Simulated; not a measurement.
**WO2 (model structure) sheet: optical absorption**

Wanted: the polarisability per area and the absorbance of a WO2 (model structure) sheet. The cell was made here by substitution or stacking, whether or not such a phase is known.

Program: an electronic-structure code. Level of theory: DFT, PBE, plane-wave PAW, default files, scalar-relativistic, independent-particle optical response without local fields. Results are calculated unless marked as measured.

**1. The structure**

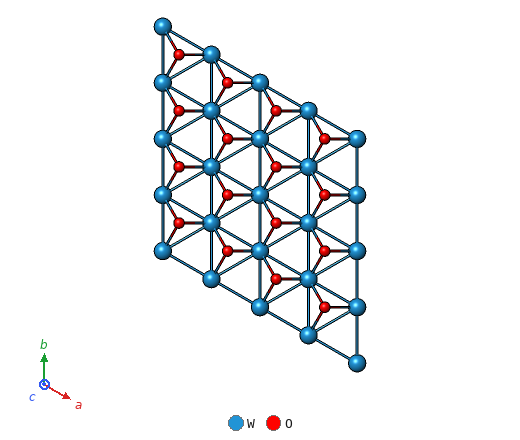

The cell as given, from above (tungsten blue, oxygen red). 4×4×1 cells are drawn. Some periodic images of atoms are drawn too.

The cell holds 3 atoms: 1 W and 2 O. Its edges and angles: a = 2.580 Å, b = 2.580 Å, c = 28.871 Å, α = 90.0°, β = 90.0°, γ = 120.0°. All S replaced by O in a single layer of WS2. Vacuum lies along c. The height across the vacuum is the one that the program set for its solve, not the one typed.

Coordinates:

```cif
data_structure
_symmetry_space_group_name_H-M 'P 1'
_symmetry_Int_Tables_number 1
_cell_length_a 2.5799
_cell_length_b 2.5799
_cell_length_c 28.8706
_cell_angle_alpha 90.000
_cell_angle_beta 90.000
_cell_angle_gamma 120.000
_cell_volume 166.42
loop_
_atom_site_label
_atom_site_type_symbol
_atom_site_fract_x
_atom_site_fract_y
_atom_site_fract_z
_atom_site_occupancy
W1 W 0.00000 0.00000 0.33122 1
O2 O 0.33333 0.66667 0.28731 1
O3 O 0.33333 0.66667 0.37513 1
```

**2. Relaxation**

Spectra hang on bond lengths, so the cell is first brought to its minimum.

This step: DFT, PBE, plane-wave PAW, default files, scalar-relativistic, relaxation.

Input file input.yaml:

```yaml
crystal:
  lattice:
    - [2.57990323, 0.0, 0.0]
    - [-1.28995161, 2.23426173, 0.0]
    - [0.0, 0.0, 19.125]
  atoms:
    - { symbol: W, position: [0.0, 0.0, 0.5] }
    - { symbol: O, position: [0.33333333, 0.66666667, 0.43371811] }
    - { symbol: O, position: [0.33333333, 0.66666667, 0.56628189] }
  periodic: [true, true, false]
kpoints:
  mp_grid: { grid: [12, 12, 1] }
scf:
  occupations: { method: fermi_dirac, width: 0.05 }
hamiltonian:
  xc: pbe
  pseudopotentials: { kind: paw }
output:
  forces: true
  stress: true
relax:
  f_tol: 0.02
  max_steps: 50
  cell: {}
```

The run is started by

```
> dft run input.yaml --threads 4 --pin off --max-ram 8192MiB --backend cpu --events-out ev --progress --plain --runs-dir out
```

Numbers of over 12 decimals in the logs are rounded to 6 here.

The program printed:

```text
Warning: crystal.periodic: the lattice vector that does not repeat stood 0.000° off the slab's normal, 19.125 Å along it as the deck builds it. The run solves the slab on a vector along the normal, 28.871 Å long, with every atom where it was (on the deck's vector they left 16.59 Å outside them, and the widest stretch free of ions among them is 1.27 Å). A fractional position that the run reports is one of the run's ce [...]
crystal.periodic: the lattice vector that does not repeat stood 0.000° off the slab's normal, 19.125 Å along it as the deck builds it. The run solves the slab on a vector along the normal, 28.871 Å long, with every atom where it was (on the deck's vector they left 16.59 Å outside them, and the widest stretch free of ions among them is 1.27 Å). A fractional position that the run reports is one of the run's cell, which [...]
Engine: dft, x86_64-unknown-linux-gnu
Pseudopotentials: kind: paw
Pseudopotential: W, paw, valence charge 14, recommended cutoff 420 eV (normal), W.paw
Pseudopotential: O, paw, valence charge 6, recommended cutoff 420 eV (normal), O.paw
Functional definition: PBE
  parameter kappa = 0.804
  parameter beta = 0.066725
  exchange = pbe_x(kappa = kappa, mu = beta*pi^2/3)
  correlation = pbe_c(beta = beta)
Crystal: 3 atoms, lattice volume = 166.415 Å³
Basis set: ecut = 420 eV, 3331 PW (Γ), exchange–correlation on 36×36×400 points (8 copies of the dense FFT grid, shifted against one another)
Bands: 17, of which v1, the nominal top of the filled ones, is band 13 counted from 1 (12 counted from 0)
Symmetry: 12 space group operations
Space group: P-6m2 (ITA 187), of the structure as read, at distance tolerance 5.5e-5 Å
k-points: 19 of 144 (time reversal used)
Non-local potential: W, projectors of the file, l = 0: 3, l = 1: 2, l = 2: 2, l = 3: 1
Non-local potential: O, projectors of the file, l = 0: 2, l = 1: 2, l = 2: 1
PAW form: soft (Blöchl's): semilocal exchange-correlation on the pseudo side does not see the compensation charge
PAW one-centre angular grid: W, 590 points (default); XC on 64 Gauss nodes
PAW one-centre angular grid: O, 110 points (default); XC on 64 Gauss nodes
Initial density: superposition of atomic densities (neutral atoms: chi_scale 0, normalization atom), corrected by the library's trained network
Initial wavefunctions: pseudopotential atomic-orbital guess
Functional: x = pbe(κ = 0.804, μ = 0.219515), c = pbe(β = 0.066725)
SCF iter   1: F=—  HF=-11518.940789 eV  |F-HF|=—  |Δ(HF+E_count)|=         —  Δρ=7.23e-3  dr2=9.35e-2  ethr=1.77e-3  ⟨swp⟩=15.9  Hψ=3506  notcnv=0
preconditioner: auto → Resta (q_TF=auto, 2.002 Å⁻¹)  ε∞=1.8  [insulator: Δε(μ)=2.821 eV  Ē_g=13.260 eV  σ=0.050 eV  W_gap=1.00  n_scr=18 (ndim 8)  ℏωp=12.2 eV  f_vac=0.808  D(μ)=0.00/eV (n_scr^D=0)  ε∞_Penn≈1.8  vacuum switching on, ρ_ref=1.3e-2 e/Å³]
SCF iter   2: F=—  HF=-11518.936795 eV  |F-HF|=—  |Δ(HF+E_count)|=   3.99e-3  Δρ=5.29e-3  dr2=4.76e-2  ethr=3.59e-4  ⟨swp⟩=4.7  Hψ=975  notcnv=0
SCF iter   3: F=—  HF=-11518.928100 eV  |F-HF|=—  |Δ(HF+E_count)|=   8.69e-3  Δρ=1.84e-3  dr2=3.51e-3  ethr=1.83e-4  ⟨swp⟩=3.3  Hψ=646  notcnv=0
SCF iter   4: F=—  HF=-11518.929269 eV  |F-HF|=—  |Δ(HF+E_count)|=   1.17e-3  Δρ=4.19e-4  dr2=2.34e-4  ethr=1.35e-5  ⟨swp⟩=3.6  Hψ=780  notcnv=0
SCF iter   5: F=—  HF=-11518.929243 eV  |F-HF|=—  |Δ(HF+E_count)|=   2.52e-5  Δρ=1.05e-4  dr2=1.52e-5  ethr=8.99e-7  ⟨swp⟩=3.7  Hψ=745  notcnv=0
SCF iter   6: F=—  HF=-11518.929256 eV  |F-HF|=—  |Δ(HF+E_count)|=   1.28e-5  Δρ=3.31e-5  dr2=1.70e-6  ethr=5.86e-8  ⟨swp⟩=3.4  Hψ=714  notcnv=0
SCF iter   7: F=-11518.929256 eV  HF=-11518.929256 eV  |F-HF|=1.69e-8  |Δ(HF+E_count)|=   2.78e-8  Δρ=8.39e-6  dr2=5.98e-8  ethr=3.85e-10  ⟨swp⟩=8.5  Hψ=2493  notcnv=0
SCF 1 converged in 7 iterations: F = -11518.929256 eV  dr2 = 5.98e-8
  greatest PAW one-centre occupation: 0.999 electrons in one spin orbital (limit 2), on the W atom at site 0 (counted from 0), in its partial waves of l = 0
relax step   1: F+E_penalty+E_count = -11518.92925624 eV  Δ(F+E_penalty+E_count) = +0.000e0 eV  max|allowed force component| = 1.794e0 eV/Å  Δτ_max = 0.0000 Å  P = +51.829 N/m  Ω = 166.415 Å³  fix = [c, alpha, beta]  reactions: c +0.000 N/m  (7 SCF iters, dr2 threshold 1.00e-7 eV, accepted)
Crystal: 3 atoms, lattice volume = 183.122 Å³
Basis set: ecut = 420 eV, 3619 PW (Γ), exchange–correlation on 36×36×400 points (8 copies of the dense FFT grid, shifted against one another)
Initial density: handed on by an earlier stage of this run
Initial wavefunctions: those handed on with the density
iter 1 solved again at ethr=2.52e-4 eV; its pass at ethr=3.10e-3 eV (dr2=6.56e-2 eV) is discarded
SCF iter   1: F=—  HF=-11520.162037 eV  |F-HF|=—  |Δ(HF+E_count)|=         —  Δρ=5.92e-3  dr2=6.65e-2  ethr=2.52e-4  ⟨swp⟩=3.2  Hψ=3407  notcnv=0
preconditioner: auto → Resta (q_TF=auto, 1.971 Å⁻¹)  ε∞=1.9  [insulator: Δε(μ)=2.405 eV  Ē_g=12.539 eV  σ=0.050 eV  W_gap=1.00  n_scr=18 (ndim 8)  ℏωp=11.6 eV  f_vac=0.813  D(μ)=0.00/eV (n_scr^D=0)  ε∞_Penn≈1.9  vacuum switching on, ρ_ref=1.1e-2 e/Å³]
SCF iter   2: F=—  HF=-11520.142256 eV  |F-HF|=—  |Δ(HF+E_count)|=   1.98e-2  Δρ=1.80e-3  dr2=7.69e-3  ethr=2.52e-4  ⟨swp⟩=3.2  Hψ=718  notcnv=0
SCF iter   3: F=—  HF=-11520.142286 eV  |F-HF|=—  |Δ(HF+E_count)|=   3.00e-5  Δρ=1.63e-3  dr2=5.52e-3  ethr=2.96e-5  ⟨swp⟩=3.7  Hψ=900  notcnv=0
SCF iter   4: F=—  HF=-11520.141302 eV  |F-HF|=—  |Δ(HF+E_count)|=   9.83e-4  Δρ=5.69e-4  dr2=2.62e-4  ethr=2.12e-5  ⟨swp⟩=3.3  Hψ=617  notcnv=0
SCF iter   5: F=—  HF=-11520.141375 eV  |F-HF|=—  |Δ(HF+E_count)|=   7.21e-5  Δρ=9.00e-5  dr2=8.53e-6  ethr=1.01e-6  ⟨swp⟩=3.7  Hψ=766  notcnv=0
SCF iter   6: F=—  HF=-11520.141373 eV  |F-HF|=—  |Δ(HF+E_count)|=   1.50e-6  Δρ=3.80e-5  dr2=1.35e-6  ethr=3.28e-8  ⟨swp⟩=3.5  Hψ=704  notcnv=0
SCF iter   7: F=-11520.141373 eV  HF=-11520.141373 eV  |F-HF|=4.73e-8  |Δ(HF+E_count)|=   1.49e-7  Δρ=6.89e-6  dr2=6.01e-8  ethr=1.15e-9  ⟨swp⟩=9.5  Hψ=1937  notcnv=0
SCF 2 converged in 7 iterations: F = -11520.141373 eV  dr2 = 6.01e-8
  greatest PAW one-centre occupation: 1.000 electrons in one spin orbital (limit 2), on the W atom at site 0 (counted from 0), in its partial waves of l = 0
relax step   2: F+E_penalty+E_count = -11520.14137285 eV  Δ(F+E_penalty+E_count) = -1.212e0 eV  max|allowed force component| = 5.116e-1 eV/Å  Δτ_max = 0.0102 Å  P = +19.629 N/m  Ω = 183.122 Å³  energy of the carried Pulay correction = -1.509e-2 eV  fix = [c, alpha, beta]  reactions: c +0.000 N/m  (7 SCF iters, dr2 threshold 3.00e-7 eV, accepted)
Crystal: 3 atoms, lattice volume = 195.074 Å³
Basis set: ecut = 420 eV, 3829 PW (Γ), exchange–correlation on 36×36×400 points (8 copies of the dense FFT grid, shifted against one another)
iter 1 solved again at ethr=6.53e-5 eV; its pass at ethr=3.10e-3 eV (dr2=1.70e-2 eV) is discarded
SCF iter   1: F=—  HF=-11520.421393 eV  |F-HF|=—  |Δ(HF+E_count)|=         —  Δρ=3.21e-3  dr2=1.79e-2  ethr=6.53e-5  ⟨swp⟩=3.5  Hψ=3355  notcnv=0
preconditioner: auto → none  [insulator: Δε(μ)=1.715 eV  Ē_g=12.008 eV  σ=0.050 eV  W_gap=1.00  n_scr=16 (ndim 8)  ℏωp=11.3 eV  f_vac=0.813  D(μ)=0.00/eV (n_scr^D=0)  ε∞_Penn≈1.9]
SCF iter   2: F=—  HF=-11520.416916 eV  |F-HF|=—  |Δ(HF+E_count)|=   4.48e-3  Δρ=1.38e-3  dr2=2.14e-3  ethr=6.53e-5  ⟨swp⟩=2.9  Hψ=675  notcnv=0
SCF iter   3: F=—  HF=-11520.417279 eV  |F-HF|=—  |Δ(HF+E_count)|=   3.64e-4  Δρ=1.01e-3  dr2=2.30e-3  ethr=8.23e-6  ⟨swp⟩=3.8  Hψ=865  notcnv=0
SCF iter   4: F=—  HF=-11520.416936 eV  |F-HF|=—  |Δ(HF+E_count)|=   3.43e-4  Δρ=4.28e-4  dr2=1.41e-4  ethr=8.23e-6  ⟨swp⟩=3.0  Hψ=533  notcnv=0
SCF iter   5: F=—  HF=-11520.416974 eV  |F-HF|=—  |Δ(HF+E_count)|=   3.76e-5  Δρ=8.65e-5  dr2=5.47e-6  ethr=5.41e-7  ⟨swp⟩=3.7  Hψ=697  notcnv=0
SCF iter   6: F=-11520.416977 eV  HF=-11520.416977 eV  |F-HF|=3.58e-8  |Δ(HF+E_count)|=   3.13e-6  Δρ=1.54e-5  dr2=1.97e-7  ethr=1.15e-9  ⟨swp⟩=7.7  Hψ=2277  notcnv=0
SCF 3 converged in 6 iterations: F = -11520.416977 eV  dr2 = 1.97e-7
relax step   3: F+E_penalty+E_count = -11520.41697723 eV  Δ(F+E_penalty+E_count) = -2.756e-1 eV  max|allowed force component| = 1.681e-1 eV/Å  Δτ_max = 0.0163 Å  P = +4.008 N/m  Ω = 195.074 Å³  energy of the carried Pulay correction = -2.504e-2 eV  fix = [c, alpha, beta]  reactions: c +0.000 N/m  (6 SCF iters, dr2 threshold 3.00e-7 eV, accepted)
[...]
relax step   4: F+E_penalty+E_count = -11520.42898364 eV  Δ(F+E_penalty+E_count) = -1.201e-2 eV  max|allowed force component| = 4.326e-2 eV/Å  Δτ_max = 0.0022 Å  P = +0.453 N/m  Ω = 198.205 Å³  energy of the carried Pulay correction = -2.754e-2 eV  fix = [c, alpha, beta]  reactions: c +0.000 N/m  (6 SCF iters, dr2 threshold 3.00e-7 eV, accepted)
[...]
relax step   5: F+E_penalty+E_count = -11520.42890773 eV  Δ(F+E_penalty+E_count) = +7.591e-5 eV  max|allowed force component| = 6.604e-3 eV/Å  Δτ_max = 0.0005 Å  P = +0.016 N/m  Ω = 198.567 Å³  energy of the carried Pulay correction = -2.782e-2 eV  fix = [c, alpha, beta]  reactions: c +0.000 N/m  (5 SCF iters, dr2 threshold 3.00e-7 eV, accepted)
[...]
relax step   6: F+E_penalty+E_count = -11520.51532612 eV  Δ(F+E_penalty+E_count) = -8.642e-2 eV  max|allowed force component| = 2.102e-2 eV/Å  Δτ_max = 0.0000 Å  P = +2.076 N/m  Ω = 198.567 Å³  fix = [c, alpha, beta]  reactions: c +0.000 N/m  stress off target by 2.08e0 N/m on what of the cell is left free  SCF on the basis re-selected at this cell (its energy is not comparable with the rows above)  (9 SCF iters)
[...]
relax step   7: F+E_penalty+E_count = -11520.51859991 eV  Δ(F+E_penalty+E_count) = -3.274e-3 eV  max|allowed force component| = 1.754e-3 eV/Å  Δτ_max = 0.0031 Å  P = +0.244 N/m  Ω = 200.551 Å³  energy of the carried Pulay correction = -1.610e-3 eV  fix = [c, alpha, beta]  reactions: c +0.000 N/m  (5 SCF iters, dr2 threshold 3.00e-7 eV, accepted)
[...]
relax step   8: F+E_penalty+E_count = -11520.51844070 eV  Δ(F+E_penalty+E_count) = +1.592e-4 eV  max|allowed force component| = 3.392e-3 eV/Å  Δτ_max = 0.0007 Å  P = +0.011 N/m  Ω = 200.827 Å³  energy of the carried Pulay correction = -1.844e-3 eV  fix = [c, alpha, beta]  reactions: c +0.000 N/m  (5 SCF iters, dr2 threshold 9.46e-8 eV, accepted)
iter 1 solved again at ethr=1.06e-7 eV; its pass at ethr=3.10e-3 eV (dr2=2.77e-5 eV) is discarded
SCF iter   1: F=—  HF=-11520.519904 eV  |F-HF|=—  |Δ(HF+E_count)|=         —  Δρ=6.67e-5  dr2=8.66e-7  ethr=1.06e-7  ⟨swp⟩=7.6  Hψ=5023  notcnv=0
SCF iter   2: F=—  HF=-11520.520167 eV  |F-HF|=—  |Δ(HF+E_count)|=   2.63e-4  Δρ=3.41e-5  dr2=6.84e-7  ethr=3.33e-9  ⟨swp⟩=3.9  Hψ=804  notcnv=0
SCF iter   3: F=—  HF=-11520.520266 eV  |F-HF|=—  |Δ(HF+E_count)|=   9.91e-5  Δρ=2.24e-5  dr2=4.29e-7  ethr=2.63e-9  ⟨swp⟩=3.2  Hψ=608  notcnv=0
SCF iter   4: F=—  HF=-11520.520349 eV  |F-HF|=—  |Δ(HF+E_count)|=   8.32e-5  Δρ=3.49e-6  dr2=4.66e-9  ethr=1.65e-9  ⟨swp⟩=3.4  Hψ=655  notcnv=0
SCF iter   5: F=—  HF=-11520.520356 eV  |F-HF|=—  |Δ(HF+E_count)|=   7.15e-6  Δρ=5.48e-7  dr2=2.32e-10  ethr=1.79e-11  ⟨swp⟩=4.6  Hψ=898  notcnv=0
SCF iter   6: F=—  HF=-11520.520356 eV  |F-HF|=—  |Δ(HF+E_count)|=   1.35e-7  Δρ=2.50e-7  dr2=3.07e-11  ethr=1.00e-12  ⟨swp⟩=3.7  Hψ=802  notcnv=0
SCF iter   7: F=-11520.520356 eV  HF=-11520.520356 eV  |F-HF|=3.96e-8  |Δ(HF+E_count)|=   7.20e-8  Δρ=9.63e-8  dr2=4.70e-12  ethr=1.00e-12  ⟨swp⟩=11.8  Hψ=2374  notcnv=0
SCF 9 converged in 7 iterations: F = -11520.520356 eV  dr2 = 4.70e-12
relax step   9: F+E_penalty+E_count = -11520.52035631 eV  Δ(F+E_penalty+E_count) = -1.916e-3 eV  max|allowed force component| = 3.792e-3 eV/Å  Δτ_max = 0.0000 Å  P = +0.028 N/m  Ω = 200.827 Å³  fix = [c, alpha, beta]  reactions: c +0.000 N/m  stress off target by 2.77e-2 N/m on what of the cell is left free  SCF on the basis re-selected at this cell (its energy is not comparable with the rows above)  (7 SCF iters)
basis re-selected at this cell: Δ(F+E_penalty+E_count) = -1.916e-3 eV, ΔP = +0.017 N/m vs the last step (what re-selecting the basis moved, of the pressure what is left beyond the Pulay correction that the steps carried, after the strain that the cell walked since its last selection, with what the two solves' SCF thresholds leave and, on support functions, any second-order correction that the steps lacked; it is no m [...]
SCF converged after 7 iterations
Free energy (F): -11520.520356 eV
Harris-Foulkes:  -11520.520356 eV  (|F-HF|=3.96e-8)
Internal energy: -11520.520356 eV  (E = F + TS)
E sigma→0 (E₀):  -11520.520356 eV
Entropy (-TS):   -0.000000 eV (-0.000 meV/atom)
Fermi energy:    -5.650908 eV
--- Per-component energies (eV) ---
  E_band       = -703.300788
  E_kinetic    = 800.105134
  E_local      = -55086.297240  (includes V_loc(G=0)·N_el)
  E_nonlocal   = 94.453163
  E_hartree    = 27055.103900
  E_xc         = -414.205124
  E_vxc        = -426.648790  (∫ρ·V_xc dr)
  E_paw        = -8877.489778  (= ΣΔE_a)
  E_vpaw       = -195.125657  (= ΣTr[D̂ρ^β])
  E_aug_tail   = 0.004752  (compensation charges beyond the density's cutoff)
  E_ewald      = 24907.804837
  E_smearing   = -0.000000  (= −TS)
  E_closure    = 0.000000  (closes the sum)
  Σ components = -11520.520356   (vs F -11520.520356, Δ=0.00e0)
--- Forces (eV/Å), atoms counted from 1 ---
  atom   1  W      0.00000000    -0.00000000    -0.00000000
  atom   2  O      0.00000000    -0.00000000    -0.00379250
  atom   3  O      0.00000000    -0.00000000     0.00379250
  max |Σ_I F_I| component: 8.33e-17 eV/Å
--- 2D stress c σ (N/m, compression-positive) ---
        0.027671       0.000000      -0.000000
        0.000000       0.027671       0.000000
       -0.000000       0.000000       0.000000
  P = ½ c Tr σ = 0.0277 N/m
--- Relaxed structure (7 steps of the walk, 7 accepted, 2 SCFs on fresh bases) ---
  F+E_penalty+E_count = -11520.52035631 eV   max|allowed force component| = 3.792e-3 eV/Å   (the final SCF, on the basis selected at the relaxed cell)
  cell:  # Å, volume = 200.8265 Å³
    - [2.834116, -3.1711995996958588e-9, 0]
    - [-1.417058, 2.454416, 0]
    - [0, 0, 28.870564585]
  atoms:
    - { symbol: W, position: [-4.11193674528733e-18, 0, 0.331220] }
    - { symbol: O, position: [0.333333, 0.666667, 0.288416] }
    - { symbol: O, position: [0.333333, 0.666667, 0.374024] }
```

It took 21 s on 4 threads of Intel Xeon Platinum 8488C (Sapphire Rapids), shared host; peak memory 0.49 GiB; 48 s of CPU time.

With the open boundary the program solves in a cell lengthened to 28.9 Å along the normal; volumes below are of that cell.

Step by step:

| step | energy less that of the first step (eV) | largest force component (eV/Å) | volume (Å³) |
| --- | --- | --- | --- |
| 1 | 0.0000 | 1.7938 | 166.42 |
| 2 | -1.2121 | 0.5116 | 183.12 |
| 3 | -1.4877 | 0.1681 | 195.07 |
| 4 | -1.4997 | 0.0433 | 198.21 |
| 5 | -1.4997 | 0.0066 | 198.57 |
| 6* | -1.5861 | 0.0210 | 198.57 |
| 7 | -1.5893 | 0.0018 | 200.55 |
| 8 | -1.5892 | 0.0034 | 200.83 |
| 9* | -1.5911 | 0.0038 | 200.83 |

Relaxation steps marked * repeat the geometry before them on a plane-wave basis chosen anew for their cell, so energy and pressure can jump there.

The run keeps the 12 symmetry operations that it works with, so distortions that break them were not tested.

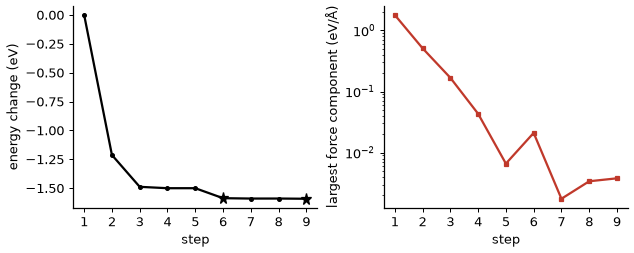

Energy and largest force along the relaxation. Stars mark steps on a basis chosen anew.

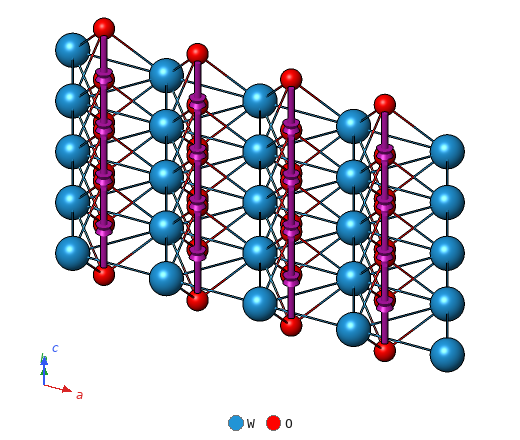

Displacements in the relaxation, exaggerated, measured against the changing cell; the longest in the cell stands for 0.03 Å. 4×4×1 cells are drawn. Some periodic images of atoms are drawn too.

| cell as run | before | after | change |
| --- | --- | --- | --- |
| a (Å) | 2.580 | 2.834 | +9.9 % |
| b (Å) | 2.580 | 2.834 | +9.9 % |

The atoms that moved most (Å, along periodic axes as changes of fractional coordinates times the final cell, across vacuum about the mean position):

| atom | dx | dy | dz | length |
| --- | --- | --- | --- | --- |
| O2 | 0.000 | 0.000 | 0.032 | 0.032 |
| O3 | 0.000 | 0.000 | -0.032 | 0.032 |

The relaxed structure:

```xyz
3
Lattice="2.8341 0.0000 0.0000 -1.4171 2.4544 0.0000 0.0000 0.0000 28.8706" Properties=species:S:1:pos:R:3
W     0.0000    0.0000    9.5625
O     0.0000    1.6363    8.3267
O     0.0000    1.6363   10.7983
```

The relaxation ends with a largest force component of 0.0038 eV/Å.

(Part 1 of 2 ends here.)

[Logs are printed without paths, hosts, clocks, repeated set-up lines and the standing remarks that a program may print on its own settings, such as how far it seeks lower states.]

[Hosts, paths, dates, database ids (printed as entryN), source tags and the programs' standing remarks are cut or masked in the printed files.]
